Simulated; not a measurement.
# Structure of NaLaS₂

NaLaS₂, trigonal, space group R3̄m (No. 166), with a = 4.152 Å and c = 19.159 Å. Cell and atoms were relaxed with LDA.

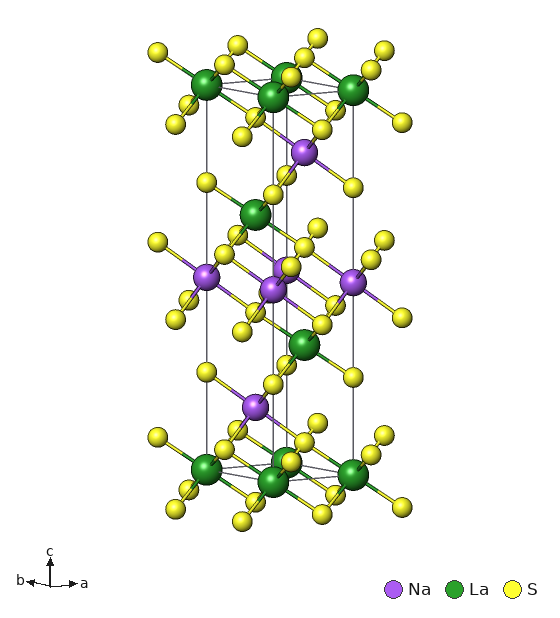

Thin lines mark the conventional cell. Atoms beyond the cell are drawn where they complete the neighbours of those inside.

## Questions

1. How many S atoms surround each Na, and how are they arranged?
2. How many S atoms surround each La, and how are they arranged?

## Answers

1. Six S, at the corners of an octahedron, 2.92 Å away.
2. Six S, at the corners of an octahedron, 2.84 Å away.

The run says nothing on whether this crystal structure is the stable one.

Cost of the run (cell relaxation, LDA, NaLaS2, 4 atoms, k-mesh 9×9×9, cutoff 420 eV): 35 s of wall time on 2 threads of Arm Neoverse V2, shared host.
